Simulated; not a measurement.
# Dopants and impurities in SiO₂

Foreign atoms in SiO₂ (P3₁21): Sb on a Si site (Sb_Si); Ni on a Si site (Ni_Si); Ru on a Si site (Ru_Si); Cd on a Si site (Cd_Si); Bi on a Si site (Bi_Si); Zn on a Si site (Zn_Si). All were run with r²SCAN. Each line is the lowest formation energy of one defect, its slope the charge, its dots the transition levels. Chemical potentials are those of the pure elements.

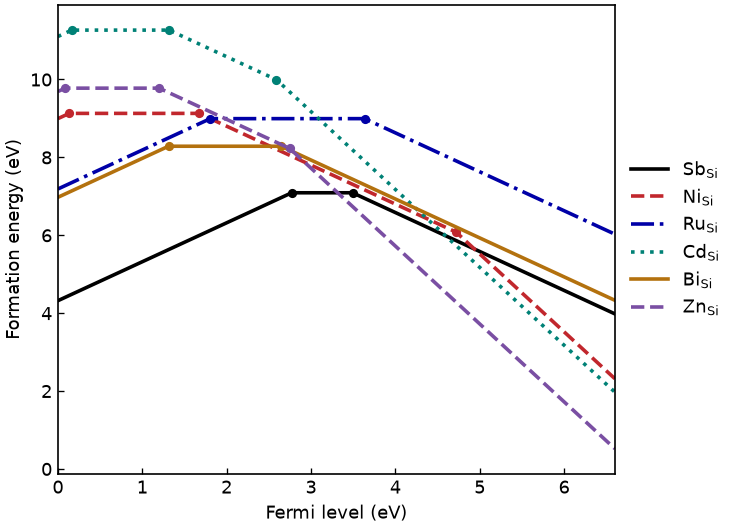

Sb_Si, Ru_Si and Bi_Si can act either way, depending on the Fermi level.

| defect | charge states | transition levels above the valence edge (eV) |
| --- | --- | --- |
| Sb_Si | +1 to −1 | +1/0 at 2.77 and 0/−1 at 3.49 |
| Ni_Si | +1 to −2 | +1/0 at 0.13, 0/−1 at 1.67 and −1/−2 at 4.72 |
| Ru_Si | +1 to −1 | +1/0 at 1.81 and 0/−1 at 3.64 |
| Cd_Si | +1 to −2 | +1/0 at 0.16, 0/−1 at 1.32 and −1/−2 at 2.59 |
| Bi_Si | +1 to −1 | +1/0 at 1.31 and 0/−1 at 2.65 |
| Zn_Si | +1 to −2 | +1/0 at 0.09, 0/−1 at 1.20 and −1/−2 at 2.75 |

Charged states carry finite-size corrections of up to 1.56 eV. Levels within about 0.2 eV of a band edge can't be told from shallow ones in a cell of 72 atoms. The gap is 6.60 eV in r²SCAN, as a rule still less than the measured one. Compounds of the foreign elements can set lower chemical potentials, which raises each defect's energy by an amount of its own and leaves its levels alone; so compare slopes and levels rather than heights.

Unless a measurement is named, the values are calculated.

Wall times in the study that this comes from, which may hold more runs than are used here, on shared hosts:

| run | level | formula | atoms | charge | k-mesh | cutoff | hardware | runs | wall time |
| --- | --- | --- | --- | --- | --- | --- | --- | --- | --- |
| relaxation of atoms | r2SCAN | various | 72 | -2 to +1 | 1×1×1 | 500 eV | 4 threads of Arm Neoverse V1 | 7 | 2.2 to 6.4 min each |
| relaxation of atoms | r2SCAN, spin-polarised | various | 72 | -2 to +1 | 1×1×1 | 500 eV | 4 threads of Arm Neoverse V1 | 20 | 5.3 to 20 min each |
| relaxation of atoms and bands | r2SCAN | SiO2 | 9 | 0 | 2×2×2 | 500 eV | 4 threads of Arm Neoverse V1 | 4 | 74 to 77 s each |
| SCF, from a saved state | r2SCAN | various | 72 | -2 to +1 | 2×2×2 | 500 eV | 4 threads of Arm Neoverse V1 | 23 | 1.7 to 3.8 min each |
| SCF, from a saved state | r2SCAN, spin-polarised | Si23SbO48 | 72 | 0 | 2×2×2 | 500 eV | 4 threads of Arm Neoverse V1 | 2 | 4.7 min each |
| SCF and fields at the nuclei, from a saved state | r2SCAN, spin-polarised | various | 72 | -2 to +1 | 2×2×2 | 500 eV | 4 threads of Arm Neoverse V1 | 20 | 3.5 to 6.5 min each |
| SCF and bands | r2SCAN | SiO2 | 9 | 0 | 4×4×4 | 500 eV | 4 threads of Arm Neoverse V1 | 4 | 44 to 45 s each |
| place-levels (post-processing) | r2SCAN | various | 72 | 0 | – | – | 4 threads of Arm Neoverse V1 | 4 | 0.33 to 1.1 s each |
| relaxation of atoms | r2SCAN | Si23BiO48 | 72 | -1 to +1 | 1×1×1 | 500 eV | 4 threads of Arm Neoverse V2 | 2 | 2.6 to 5 min each |
| relaxation of atoms | r2SCAN, spin-polarised | Si23BiO48 | 72 | 0 to +1 | 1×1×1 | 500 eV | 4 threads of Arm Neoverse V2 | 2 | 6.6 to 15 min each |
| relaxation of atoms and bands | r2SCAN | SiO2 | 9 | 0 | 2×2×2 | 500 eV | 4 threads of Arm Neoverse V2 | 1 | 76 s |
| SCF, from a saved state | r2SCAN | Si23BiO48 | 72 | -1 to +1 | 2×2×2 | 500 eV | 4 threads of Arm Neoverse V2 | 2 | 1.8 to 1.9 min each |
| SCF, from a saved state | r2SCAN, spin-polarised | Si23BiO48 | 72 | 0 | 2×2×2 | 500 eV | 4 threads of Arm Neoverse V2 | 3 | 4.7 to 4.8 min each |
| SCF and fields at the nuclei, from a saved state | r2SCAN, spin-polarised | Si23BiO48 | 72 | 0 to +1 | 2×2×2 | 500 eV | 4 threads of Arm Neoverse V2 | 2 | 4.4 to 7.1 min each |
| SCF and bands | r2SCAN | SiO2 | 9 | 0 | 4×4×4 | 500 eV | 4 threads of Arm Neoverse V2 | 1 | 44 s |
| place-levels (post-processing) | r2SCAN | Si23BiO48 | 72 | 0 | – | – | 4 threads of Arm Neoverse V2 | 1 | 0.4 s |
| relaxation of atoms | r2SCAN | ZnSi23O48 | 72 | -2 to 0 | 1×1×1 | 500 eV | 4 threads of Intel Xeon Platinum 8259CL at 2.50GHz (Skylake/Cascade Lake) | 2 | 3.3 to 4.1 min each |
| relaxation of atoms | r2SCAN, spin-polarised | ZnSi23O48 | 72 | -1 to +1 | 1×1×1 | 500 eV | 4 threads of Intel Xeon Platinum 8259CL at 2.50GHz (Skylake/Cascade Lake) | 4 | 7.4 to 12 min each |
| relaxation of atoms and bands | r2SCAN | SiO2 | 9 | 0 | 2×2×2 | 500 eV | 4 threads of Intel Xeon Platinum 8259CL at 2.50GHz (Skylake/Cascade Lake) | 1 | 60 s |
| SCF, from a saved state | r2SCAN | ZnSi23O48 | 72 | -2 to 0 | 2×2×2 | 500 eV | 4 threads of Intel Xeon Platinum 8259CL at 2.50GHz (Skylake/Cascade Lake) | 6 | 87 s to 4.1 min each |
| SCF and fields at the nuclei, from a saved state | r2SCAN, spin-polarised | ZnSi23O48 | 72 | -1 to +1 | 2×2×2 | 500 eV | 4 threads of Intel Xeon Platinum 8259CL at 2.50GHz (Skylake/Cascade Lake) | 4 | 3.1 to 4.5 min each |
| SCF and bands | r2SCAN | SiO2 | 9 | 0 | 4×4×4 | 500 eV | 4 threads of Intel Xeon Platinum 8259CL at 2.50GHz (Skylake/Cascade Lake) | 1 | 39 s |
| place-levels (post-processing) | r2SCAN | ZnSi23O48 | 72 | 0 | – | – | 4 threads of Intel Xeon Platinum 8259CL at 2.50GHz (Skylake/Cascade Lake) | 1 | 0.91 s |

Each time is that of one step. Some steps read the files of earlier runs, which need not all be listed here.
